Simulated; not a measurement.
# CaNbI6: from a guess to a relaxed structure, part 2 of 3

The task: take a trial cell of CaNbI6 to zero force and stress.

DFT PBE, scalar-relativistic, plane waves, PAW. The steps go on from the part before.

**3. Coarse relaxation**

input.yaml reads:

```yaml
crystal:
  lattice:
    - [0.0, 5.58083264, 5.58083264]
    - [5.58083264, 0.0, 5.58083264]
    - [5.58083264, 5.58083264, 0.0]
  atoms:
    - { symbol: Ca, position: [0.5, 0.5, 0.5] }
    - { symbol: Nb, position: [0.0, 0.0, 0.0] }
    - { symbol: I, position: [0.78162986, 0.78162986, 0.21837014] }
    - { symbol: I, position: [0.21837014, 0.78162986, 0.21837014] }
    - { symbol: I, position: [0.78162986, 0.21837014, 0.21837014] }
    - { symbol: I, position: [0.21837014, 0.21837014, 0.78162986] }
    - { symbol: I, position: [0.78162986, 0.21837014, 0.78162986] }
    - { symbol: I, position: [0.21837014, 0.78162986, 0.78162986] }
basis:
  ecutwfc: 420
kpoints:
  mp_grid: { grid: [4, 4, 4] }
hamiltonian:
  xc: pbe
scf:
  occupations: { method: gaussian, width: 0.1 }
  lower_state_search: "off"
output:
  forces: true
  stress: true
  eigenvalues: true
relax:
  adjacent_minimum: "off"
  f_tol: 0.04
  max_steps: 70
  cell: { stress_tol: 0.4 }
```

Started as:

```bash
$ dft run input.yaml --threads 1 --pin off --max-ram 2560MiB --backend cpu --events-out ev --progress --plain --runs-dir out
```

Log:

```text
Warning: RAYON_NUM_THREADS=1 ignored (pool sized by the plan → 1); use --threads N
Engine: dft, x86_64-unknown-linux-gnu
Pseudopotentials: kind: paw
Pseudopotential: Ca, paw, valence charge 10, recommended cutoff 420 eV (normal), Ca.paw
Pseudopotential: Nb, paw, valence charge 13, recommended cutoff 420 eV (normal), Nb.paw
Pseudopotential: I, paw, valence charge 17, recommended cutoff 420 eV (normal), I.paw
Functional definition: PBE
  parameter kappa = 0.804
  parameter beta = 0.06672455060314922
  exchange = pbe_x(kappa = kappa, mu = beta*pi^2/3)
  correlation = pbe_c(beta = beta)
Crystal: 8 atoms, lattice volume = 347.638 Å³
Basis set: ecut = 420 eV, 6855 PW (Γ), exchange–correlation on 108×108×108 points (8 copies of the dense FFT grid, shifted against one another)
Bands: 75, of which v1, the nominal top of the filled ones, is band 63 counted from 1 (62 counted from 0)
Symmetry: 48 space group operations
Space group: Fm-3m (ITA 225), of the structure as read, at distance tolerance 7.0e-5 Å
k-points: 8 of 64
Non-local potential: Ca, projectors of the file, l = 0: 3, l = 1: 2, l = 2: 2
Non-local potential: Nb, projectors of the file, l = 0: 3, l = 1: 2, l = 2: 2, l = 3: 1
Non-local potential: I, projectors of the file, l = 0: 2, l = 1: 2, l = 2: 2, l = 3: 2
PAW form: soft (Blöchl's): semilocal exchange-correlation on the pseudo side does not see the compensation charge
PAW one-centre angular grid: Ca, 110 points (default); XC on 64 Gauss nodes
PAW one-centre angular grid: Nb, 590 points (default); XC on 64 Gauss nodes
PAW one-centre angular grid: I, 590 points (default); XC on 64 Gauss nodes
Initial density: superposition of atomic densities (neutral atoms: chi_scale 0, normalization atom), corrected by the library's trained network
Initial wavefunctions: pseudopotential atomic-orbital guess
Functional: x = pbe(κ = 0.804, μ = 0.2195149727645171), c = pbe(β = 0.06672455060314922)
SCF iter   1: F=—  HF=-51446.930456 eV  |F-HF|=—  |Δ(HF+E_count)|=         —  Δρ=1.63e-3  dr2=1.20e-2  ethr=1.77e-3  ⟨swp⟩=9.9  Hψ=2915  notcnv=0  defer=2
preconditioner: auto → LDOS  [metal: Δε(μ)=0.032 eV  Ē_g=8.644 eV  σ=0.100 eV  W_gap=0.18  n_scr=64 (ndim 8)  ℏωp=13.9 eV  f_vac=0.273  D(μ)=7.97/eV (n_scr^D=58)  β→1.0]
SCF iter   2: F=—  HF=-51446.947651 eV  |F-HF|=—  |Δ(HF+E_count)|=   1.72e-2  Δρ=1.05e-3  dr2=1.23e-2  ethr=9.61e-6  ⟨swp⟩=3.0  Hψ=1287  notcnv=0  defer=20
SCF iter   3: F=—  HF=-51446.946144 eV  |F-HF|=—  |Δ(HF+E_count)|=   1.51e-3  Δρ=8.19e-4  dr2=4.72e-3  ethr=9.61e-6  ⟨swp⟩=3.0  Hψ=1108  notcnv=0  defer=20
SCF iter   4: F=—  HF=-51446.945879 eV  |F-HF|=—  |Δ(HF+E_count)|=   2.64e-4  Δρ=6.17e-4  dr2=3.63e-3  ethr=3.78e-6  ⟨swp⟩=3.0  Hψ=1142  notcnv=0  defer=20
SCF iter   5: F=—  HF=-51446.945427 eV  |F-HF|=—  |Δ(HF+E_count)|=   4.52e-4  Δρ=3.12e-4  dr2=7.68e-4  ethr=2.91e-6  ⟨swp⟩=3.0  Hψ=1156  notcnv=0  defer=20
SCF iter   6: F=—  HF=-51446.945316 eV  |F-HF|=—  |Δ(HF+E_count)|=   1.11e-4  Δρ=1.08e-4  dr2=9.61e-5  ethr=6.15e-7  ⟨swp⟩=2.0  Hψ=687  notcnv=0  defer=20
SCF iter   7: F=—  HF=-51446.945257 eV  |F-HF|=—  |Δ(HF+E_count)|=   5.91e-5  Δρ=1.90e-5  dr2=1.45e-6  ethr=7.69e-8  ⟨swp⟩=3.0  Hψ=1103  notcnv=0  defer=20
SCF iter   8: F=-51446.945257 eV  HF=-51446.945257 eV  |F-HF|=2.25e-8  |Δ(HF+E_count)|=   1.63e-7  Δρ=4.04e-6  dr2=8.39e-8  ethr=8.00e-11  ⟨swp⟩=12.9  Hψ=3633  notcnv=0
SCF 1 converged in 8 iterations: F = -51446.945257 eV  dr2 = 8.39e-8
relax step   1: F+E_penalty+E_count = -51446.94525696 eV  Δ(F+E_penalty+E_count) = +0.000e0 eV  max|allowed force component| = 6.389e0 eV/Å  Δτ_max = 0.0000 Å  P = +13.787 GPa  Ω = 347.638 Å³  (8 SCF iters, dr2 threshold 1.00e-7 eV, accepted)
Crystal: 8 atoms, lattice volume = 367.864 Å³
Basis set: ecut = 420 eV, 7239 PW (Γ), exchange–correlation on 108×108×108 points (8 copies of the dense FFT grid, shifted against one another)
Initial density: handed on by an earlier stage of this run
Initial wavefunctions: those handed on with the density
iter 1 solved again at ethr=1.60e-3 eV; its pass at ethr=3.10e-3 eV (dr2=2.00e0 eV) is discarded
SCF iter   1: F=—  HF=-51452.135078 eV  |F-HF|=—  |Δ(HF+E_count)|=         —  Δρ=1.36e-2  dr2=1.99e0  ethr=1.60e-3  ⟨swp⟩=1.4  Hψ=3169  notcnv=0
preconditioner: auto → LDOS  [metal: Δε(μ)=0.040 eV  Ē_g=8.469 eV  σ=0.100 eV  W_gap=0.22  n_scr=64 (ndim 8)  ℏωp=13.6 eV  f_vac=0.276  D(μ)=8.13/eV (n_scr^D=58)  β→1.0]
SCF iter   2: F=—  HF=-51451.920383 eV  |F-HF|=—  |Δ(HF+E_count)|=   2.15e-1  Δρ=8.44e-3  dr2=8.26e-1  ethr=1.59e-3  ⟨swp⟩=2.8  Hψ=712  notcnv=0
SCF iter   3: F=—  HF=-51451.880985 eV  |F-HF|=—  |Δ(HF+E_count)|=   3.94e-2  Δρ=6.46e-3  dr2=2.38e-1  ethr=6.61e-4  ⟨swp⟩=3.6  Hψ=1147  notcnv=0  defer=12
SCF iter   4: F=—  HF=-51451.839581 eV  |F-HF|=—  |Δ(HF+E_count)|=   4.14e-2  Δρ=3.34e-3  dr2=1.05e-1  ethr=1.90e-4  ⟨swp⟩=2.2  Hψ=1200  notcnv=0  defer=29
SCF iter   5: F=—  HF=-51451.824612 eV  |F-HF|=—  |Δ(HF+E_count)|=   1.50e-2  Δρ=3.51e-4  dr2=4.26e-4  ethr=8.41e-5  ⟨swp⟩=3.4  Hψ=1106  notcnv=0  defer=29
SCF iter   6: F=—  HF=-51451.824768 eV  |F-HF|=—  |Δ(HF+E_count)|=   1.57e-4  Δρ=8.23e-5  dr2=2.68e-5  ethr=3.40e-7  ⟨swp⟩=2.0  Hψ=1133  notcnv=0  defer=29
SCF iter   7: F=—  HF=-51451.824775 eV  |F-HF|=—  |Δ(HF+E_count)|=   6.74e-6  Δρ=1.84e-5  dr2=1.05e-6  ethr=2.14e-8  ⟨swp⟩=2.0  Hψ=1073  notcnv=0  defer=29
SCF iter   8: F=-51451.824776 eV  HF=-51451.824776 eV  |F-HF|=1.28e-8  |Δ(HF+E_count)|=   1.32e-6  Δρ=4.28e-6  dr2=6.75e-8  ethr=6.40e-10  ⟨swp⟩=13.4  Hψ=2875  notcnv=0
the search or the solves at the SCF's close seem to have found levels that the self-consistency loop had missed (the run counts 1). By its estimate they hold under 1e-12 electrons; where the run keeps them, the occupations were computed again with them
SCF 2 converged in 8 iterations: F = -51451.824776 eV  dr2 = 6.75e-8
relax step   2: F+E_penalty+E_count = -51451.82477648 eV  Δ(F+E_penalty+E_count) = -4.880e0 eV  max|allowed force component| = 8.544e-1 eV/Å  Δτ_max = 0.1950 Å  P = +3.608 GPa  Ω = 367.864 Å³  energy of the carried Pulay correction = -1.744e-3 eV  (8 SCF iters, dr2 threshold 8.00e-7 eV, accepted)
Crystal: 8 atoms, lattice volume = 391.302 Å³
Basis set: ecut = 420 eV, 7727 PW (Γ), exchange–correlation on 108×108×108 points (8 copies of the dense FFT grid, shifted against one another)
iter 1 solved again at ethr=1.27e-4 eV; its pass at ethr=3.10e-3 eV (dr2=1.59e-1 eV) is discarded
SCF iter   1: F=—  HF=-51452.241619 eV  |F-HF|=—  |Δ(HF+E_count)|=         —  Δρ=3.41e-3  dr2=1.64e-1  ethr=1.27e-4  ⟨swp⟩=2.4  Hψ=3053  notcnv=0
preconditioner: auto → LDOS  [metal: Δε(μ)=0.031 eV  Ē_g=8.248 eV  σ=0.100 eV  W_gap=0.18  n_scr=64 (ndim 8)  ℏωp=13.1 eV  f_vac=0.290  D(μ)=8.79/eV (n_scr^D=58)  β→1.0]
SCF iter   2: F=—  HF=-51452.202685 eV  |F-HF|=—  |Δ(HF+E_count)|=   3.89e-2  Δρ=2.08e-3  dr2=6.48e-2  ethr=1.27e-4  ⟨swp⟩=3.9  Hψ=1014  notcnv=0
SCF iter   3: F=—  HF=-51452.197533 eV  |F-HF|=—  |Δ(HF+E_count)|=   5.15e-3  Δρ=1.52e-3  dr2=1.85e-2  ethr=5.19e-5  ⟨swp⟩=2.8  Hψ=930  notcnv=0
SCF iter   4: F=—  HF=-51452.195848 eV  |F-HF|=—  |Δ(HF+E_count)|=   1.69e-3  Δρ=1.03e-3  dr2=1.20e-2  ethr=1.48e-5  ⟨swp⟩=2.1  Hψ=1097  notcnv=0
SCF iter   5: F=—  HF=-51452.194298 eV  |F-HF|=—  |Δ(HF+E_count)|=   1.55e-3  Δρ=3.65e-4  dr2=1.44e-3  ethr=9.60e-6  ⟨swp⟩=2.6  Hψ=1098  notcnv=0
SCF iter   6: F=—  HF=-51452.194158 eV  |F-HF|=—  |Δ(HF+E_count)|=   1.40e-4  Δρ=6.68e-5  dr2=3.31e-5  ethr=1.15e-6  ⟨swp⟩=1.8  Hψ=610  notcnv=0
SCF iter   7: F=—  HF=-51452.194101 eV  |F-HF|=—  |Δ(HF+E_count)|=   5.70e-5  Δρ=1.26e-5  dr2=1.29e-6  ethr=2.65e-8  ⟨swp⟩=2.0  Hψ=859  notcnv=0
SCF iter   8: F=-51452.194101 eV  HF=-51452.194101 eV  |F-HF|=9.87e-9  |Δ(HF+E_count)|=   1.44e-7  Δρ=3.29e-6  dr2=5.16e-8  ethr=6.40e-10  ⟨swp⟩=11.4  Hψ=2781  notcnv=0
SCF 3 converged in 8 iterations: F = -51452.194101 eV  dr2 = 5.16e-8
relax step   3: F+E_penalty+E_count = -51452.19410129 eV  Δ(F+E_penalty+E_count) = -3.693e-1 eV  max|allowed force component| = 3.704e-1 eV/Å  Δτ_max = 0.0029 Å  P = +1.435 GPa  Ω = 391.302 Å³  energy of the carried Pulay correction = -3.645e-3 eV  (8 SCF iters, dr2 threshold 8.00e-7 eV, accepted)
[... 12 lines left out ...]
relax step   4: F+E_penalty+E_count = -51452.28308488 eV  Δ(F+E_penalty+E_count) = -8.898e-2 eV  max|allowed force component| = 6.245e-2 eV/Å  Δτ_max = 0.0049 Å  P = +0.231 GPa  Ω = 407.856 Å³  energy of the carried Pulay correction = -4.918e-3 eV  (7 SCF iters, dr2 threshold 8.00e-7 eV, accepted)
[... 12 lines left out ...]
relax step   5: F+E_penalty+E_count = -51452.28565557 eV  Δ(F+E_penalty+E_count) = -2.571e-3 eV  max|allowed force component| = 5.858e-3 eV/Å  Δτ_max = 0.0012 Å  P = +0.020 GPa  Ω = 411.158 Å³  energy of the carried Pulay correction = -5.165e-3 eV  (7 SCF iters, dr2 threshold 2.44e-7 eV, accepted)
Basis set: ecut = 420 eV, 7991 PW (Γ), exchange–correlation on 120×120×120 points (8 copies of the dense FFT grid, shifted against one another)
Initial wavefunctions: pseudopotential atomic-orbital guess (no wavefunctions were taken with the density)
iter 1 solved again at ethr=2.30e-6 eV; its pass at ethr=3.10e-3 eV (dr2=2.87e-3 eV) is discarded
SCF iter   1: F=—  HF=-51452.146741 eV  |F-HF|=—  |Δ(HF+E_count)|=         —  Δρ=1.42e-3  dr2=5.41e-4  ethr=2.30e-6  ⟨swp⟩=4.0  Hψ=4172  notcnv=0
preconditioner: auto → LDOS  [metal: Δε(μ)=0.029 eV  Ē_g=7.859 eV  σ=0.100 eV  W_gap=0.16  n_scr=64 (ndim 8)  ℏωp=12.8 eV  f_vac=0.295  D(μ)=9.20/eV (n_scr^D=58)  β→1.0]
SCF iter   2: F=—  HF=-51452.289609 eV  |F-HF|=—  |Δ(HF+E_count)|=   1.43e-1  Δρ=1.29e-4  dr2=3.03e-4  ethr=4.33e-7  ⟨swp⟩=3.5  Hψ=1211  notcnv=0  defer=4
SCF iter   3: F=—  HF=-51452.288274 eV  |F-HF|=—  |Δ(HF+E_count)|=   1.33e-3  Δρ=1.10e-4  dr2=5.83e-5  ethr=2.42e-7  ⟨swp⟩=2.0  Hψ=759  notcnv=0  defer=4
SCF iter   4: F=—  HF=-51452.289604 eV  |F-HF|=—  |Δ(HF+E_count)|=   1.33e-3  Δρ=3.27e-5  dr2=5.00e-6  ethr=4.66e-8  ⟨swp⟩=2.8  Hψ=1149  notcnv=0  defer=4
SCF iter   5: F=—  HF=-51452.289840 eV  |F-HF|=—  |Δ(HF+E_count)|=   2.35e-4  Δρ=8.56e-6  dr2=4.22e-7  ethr=4.00e-9  ⟨swp⟩=2.0  Hψ=1089  notcnv=0  defer=4
SCF iter   6: F=—  HF=-51452.289841 eV  |F-HF|=—  |Δ(HF+E_count)|=   1.02e-6  Δρ=2.36e-6  dr2=4.16e-8  ethr=3.37e-10  ⟨swp⟩=2.0  Hψ=1090  notcnv=0  defer=4
SCF iter   7: F=—  HF=-51452.289841 eV  |F-HF|=—  |Δ(HF+E_count)|=   1.27e-7  Δρ=6.47e-7  dr2=5.74e-9  ethr=3.33e-11  ⟨swp⟩=2.0  Hψ=790  notcnv=0  defer=4
SCF iter   8: F=-51452.289841 eV  HF=-51452.289841 eV  |F-HF|=1.00e-9  |Δ(HF+E_count)|=   2.79e-9  Δρ=3.10e-7  dr2=1.16e-9  ethr=4.10e-12  ⟨swp⟩=9.9  Hψ=2469  notcnv=0
SCF 6 converged in 8 iterations: F = -51452.289841 eV  dr2 = 1.16e-9
relax step   6: F+E_penalty+E_count = -51452.28984106 eV  Δ(F+E_penalty+E_count) = -4.185e-3 eV  max|allowed force component| = 5.677e-3 eV/Å  Δτ_max = 0.0000 Å  P = +0.024 GPa  Ω = 411.158 Å³  stress off target by 2.37e-2 GPa  SCF on the basis re-selected at this cell (its energy is not comparable with the rows above)  (8 SCF iters)
basis re-selected at this cell: Δ(F+E_penalty+E_count) = -4.185e-3 eV, ΔP = +0.004 GPa vs the last step (what re-selecting the basis moved, of the pressure what is left beyond the Pulay correction that the steps carried, after the strain that the cell walked since its last selection, with what the two solves' SCF thresholds leave and, on support functions, any second-order correction that the steps lacked; it is no measure of the basis error at this ecutwfc). The dense FFT grid was sized anew with the basis: this SCF ran on 60×60×60 points, the steps before it on 54×54×54, so part of this shift can come from that change (see relax.cell in the input reference). This SCF's stress stands 2.37e-2 GPa from its target on what of the cell is left free (relax.cell.stress_tol is 4.00e-1 GPa) and its largest allowed force component is 5.68e-3 eV/Å (relax.f_tol is 4.00e-2 eV/Å): within both
SCF converged after 8 iterations
Free energy (F): -51452.289841 eV
Harris-Foulkes:  -51452.289841 eV  (|F-HF|=1.00e-9)
Internal energy: -51452.243753 eV  (E = F + TS)
E sigma→0 (E₀):  -51452.266797 eV
Entropy (-TS):   -0.046089 eV (-5.761 meV/atom)
Fermi energy:    3.494474 eV
--- Per-component energies (eV) ---
  E_band       = -3038.181093
  E_kinetic    = 1797.487672
  E_local      = -18327.250128  (includes V_loc(G=0)·N_el)
  E_nonlocal   = -359.187001
  E_hartree    = 8837.730925
  E_xc         = -1075.989886
  E_vxc        = -1148.725753  (∫ρ·V_xc dr)
  E_paw        = -32831.979697  (= ΣΔE_a)
  E_vpaw       = -2675.965559  (= ΣTr[D̂ρ^β])
  E_aug_tail   = -0.000084  (compensation charges beyond the density's cutoff)
  E_ewald      = -9493.055554
  E_smearing   = -0.046089  (= −TS)
  E_closure    = -0.000000  (closes the sum)
  Σ components = -51452.289841   (vs F -51452.289841, Δ=0.00e0)
--- Forces (eV/Å), atoms counted from 1 ---
  atom   1  Ca     0.00000000    -0.00000000     0.00000000
  atom   2  Nb    -0.00000000     0.00000000     0.00000000
  atom   3  I     -0.00000000     0.00000000    -0.00567748
  atom   4  I      0.00000000     0.00567748     0.00000000
  atom   5  I      0.00567748    -0.00000000     0.00000000
  atom   6  I      0.00000000    -0.00000000     0.00567748
  atom   7  I     -0.00000000    -0.00567748    -0.00000000
  atom   8  I     -0.00567748     0.00000000     0.00000000
  max |Σ_I F_I| component: 3.76e-18 eV/Å
--- Stress (GPa, compression-positive) ---
        0.023687      -0.000000      -0.000000
       -0.000000       0.023687      -0.000000
       -0.000000      -0.000000       0.023687
  P = ⅓ Tr σ = 0.0237 GPa (0.237 kbar)
--- Band table (eV; the first three rows and the last of 8) ---
  k-point 0: bands = ["-53.0269", "-41.5066", "-41.5066", "-41.5066", "-41.5057", "-41.5057", "-41.5057", "-41.4606", "-41.4606", "-41.4606", "-41.4599", "-41.4599", "-41.4599", "-41.4597", "-41.4597", "-41.4597", "-41.4589", "-41.4589", "-41.4589", "-41.3643", "-41.3643", "-41.3640", "-41.3640", "-41.3640", "-41.3640", "-41.3638", "-41.3638", "-41.3638", "-41.3637", "-41.3637", "-41.3635", "-38.3619", "-29.0483", "-29.0483", "-29.0483", "-19.3690", "-19.3690", "-19.3690", "-9.5515", "-8.9717", "-8.9717", "-8.9717", "-8.9237", "-8.9237", "-1.8306", "-0.4151", "-0.4151", "-0.2157", "-0.2157", "-0.2157", "-0.0884", "-0.0884", "-0.0884", "1.6922", "1.6922", "1.6922", "1.9700", "1.9700", "1.9700", "2.4908", "2.4908", "2.4908", "3.3435", "3.3435", "3.3435", "5.0371", "5.0371", "6.1515", "6.5284", "6.5284", "6.5284", "7.2616", "7.7302", "8.1534", "8.1534"]
  k-point 1: bands = ["-53.0269", "-41.5068", "-41.5065", "-41.5065", "-41.5057", "-41.5057", "-41.5055", "-41.4606", "-41.4606", "-41.4606", "-41.4600", "-41.4599", "-41.4599", "-41.4597", "-41.4597", "-41.4596", "-41.4590", "-41.4590", "-41.4590", "-41.3643", "-41.3643", "-41.3641", "-41.3641", "-41.3640", "-41.3640", "-41.3638", "-41.3638", "-41.3638", "-41.3637", "-41.3637", "-41.3636", "-38.3619", "-29.0483", "-29.0483", "-29.0483", "-19.3691", "-19.3690", "-19.3690", "-9.4983", "-9.0410", "-8.9653", "-8.9653", "-8.9313", "-8.9313", "-1.6035", "-0.4735", "-0.4735", "-0.3891", "-0.0582", "-0.0582", "0.0049", "0.0280", "0.0280", "1.4292", "1.4292", "1.4627", "1.7794", "1.8868", "1.8868", "2.2961", "2.2961", "2.3713", "3.4830", "3.5304", "3.5304", "5.2155", "5.2155", "6.3828", "6.4910", "6.4910", "6.7933", "7.6276", "7.6276", "7.6577", "8.0406"]
  k-point 2: bands = ["-53.0269", "-41.5069", "-41.5065", "-41.5065", "-41.5058", "-41.5058", "-41.5054", "-41.4605", "-41.4605", "-41.4605", "-41.4601", "-41.4599", "-41.4599", "-41.4597", "-41.4597", "-41.4596", "-41.4591", "-41.4591", "-41.4591", "-41.3643", "-41.3643", "-41.3641", "-41.3641", "-41.3640", "-41.3640", "-41.3639", "-41.3638", "-41.3638", "-41.3637", "-41.3637", "-41.3636", "-38.3619", "-29.0483", "-29.0483", "-29.0483", "-19.3691", "-19.3690", "-19.3690", "-9.4222", "-9.1329", "-8.9499", "-8.9499", "-8.9480", "-8.9480", "-1.2437", "-0.6829", "-0.5018", "-0.5018", "0.0775", "0.0775", "0.1488", "0.2015", "0.2015", "0.9779", "1.1086", "1.1086", "1.9082", "1.9082", "1.9277", "2.0361", "2.0361", "2.1915", "3.5747", "3.6758", "3.6758", "5.4335", "5.4335", "6.2768", "6.4538", "6.4538", "7.2849", "7.2849", "7.8773", "7.9443", "8.4297"]
  k-point 7: bands = ["-53.0269", "-41.5067", "-41.5066", "-41.5066", "-41.5059", "-41.5058", "-41.5053", "-41.4605", "-41.4605", "-41.4604", "-41.4599", "-41.4599", "-41.4599", "-41.4597", "-41.4597", "-41.4597", "-41.4592", "-41.4591", "-41.4591", "-41.3643", "-41.3642", "-41.3640", "-41.3640", "-41.3640", "-41.3640", "-41.3638", "-41.3638", "-41.3638", "-41.3637", "-41.3637", "-41.3636", "-38.3619", "-29.0483", "-29.0483", "-29.0483", "-19.3690", "-19.3690", "-19.3690", "-9.4059", "-9.1128", "-8.9814", "-8.9814", "-8.9380", "-8.9376", "-1.1828", "-0.9892", "-0.4693", "-0.0334", "0.0589", "0.0589", "0.1353", "0.1353", "0.3688", "1.3003", "1.3003", "1.4781", "1.5017", "1.5017", "1.5593", "1.5847", "2.1567", "2.1567", "3.6740", "3.6740", "3.9043", "4.6379", "5.2395", "6.5375", "6.5375", "6.6961", "6.8400", "7.3353", "9.0476", "9.0948", "9.0948"]
--- Relaxed structure (5 steps of the walk, 5 accepted, 1 SCFs on fresh bases) ---
  F+E_penalty+E_count = -51452.28984106 eV   max|allowed force component| = 5.677e-3 eV/Å   (the final SCF, on the basis selected at the relaxed cell)
  cell:  # Å, volume = 411.1578 Å³
    - [3.558798904225512e-34, 5.901913468471565, 5.901913468471565]
    - [5.901913468471565, -1.568817279815744e-33, 5.901913468471565]
    - [5.901913468471565, 5.901913468471565, -2.35700764115428e-33]
  atoms:
    - { symbol: Ca, position: [0.5, 0.5, 0.5] }
    - { symbol: Nb, position: [5.803890206427076e-19, 1.8917282304630437e-18, -1.2214881898882064e-18] }
    - { symbol: I, position: [0.7633448002742328, 0.7633448002742328, 0.2366551997257671] }
    - { symbol: I, position: [0.23665519972576704, 0.7633448002742329, 0.23665519972576704] }
    - { symbol: I, position: [0.7633448002742329, 0.23665519972576704, 0.23665519972576704] }
    - { symbol: I, position: [0.236655199725767, 0.236655199725767, 0.7633448002742329] }
    - { symbol: I, position: [0.7633448002742328, 0.2366551997257671, 0.7633448002742327] }
    - { symbol: I, position: [0.2366551997257671, 0.7633448002742328, 0.7633448002742327] }
```

Run time: 3.3 min. Hardware: 1 thread of Intel Xeon at 2.70GHz, shared host; peak memory 0.76 GiB.

Relaxation path:

| step | E - E(step 1) (eV/cell) | largest force component (eV/Å) | pressure (GPa) | volume (Å³) |
| --- | --- | --- | --- | --- |
| 1 | 0.0000 | 6.3893 | 13.79 | 347.64 |
| 2 | -4.8795 | 0.8544 | 3.61 | 367.86 |
| 3 | -5.2488 | 0.3704 | 1.43 | 391.30 |
| 4 | -5.3378 | 0.0625 | 0.23 | 407.86 |
| 5 | -5.3404 | 0.0059 | 0.02 | 411.16 |
| 6 | -5.3446 | 0.0057 | 0.02 | 411.16 |

Step 1 is the start. Step 6 repeats the geometry before it on a plane-wave basis chosen anew for that cell, so its energy need not be comparable with the rows above.

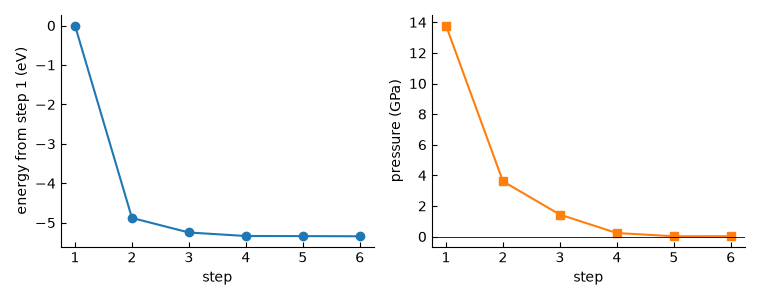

Energy and pressure along the relaxation.

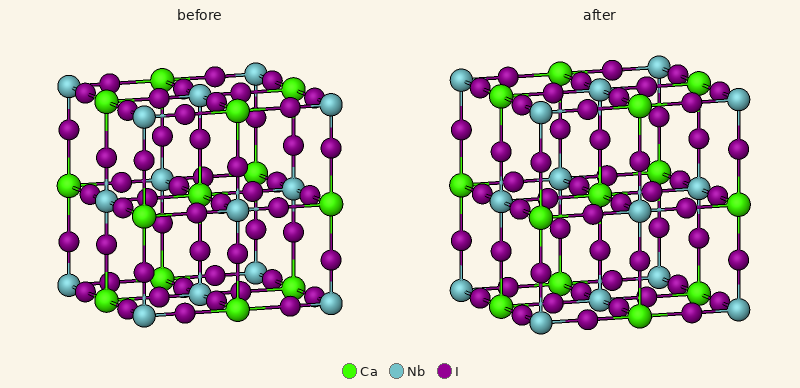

Before and after, at one scale.

Lengths and angles in the start's conventional setting:

|  | before | after | change |
| --- | --- | --- | --- |
| a (Å) | 11.162 | 11.804 | +5.8 % |
| b (Å) | 11.162 | 11.804 | +5.8 % |
| c (Å) | 11.162 | 11.804 | +5.8 % |
| volume (Å³/atom) | 43.45 | 51.39 | +18.3 % |
| shortest distance (Å) | 2.437 | 2.793 | +14.6 % |
| space group (0.01 Å) | Fm-3m | Fm-3m | same |

The run keeps the 48 symmetry operations of the start, so it could not have lowered the symmetry.

(Part 2 of 3 ends here.)
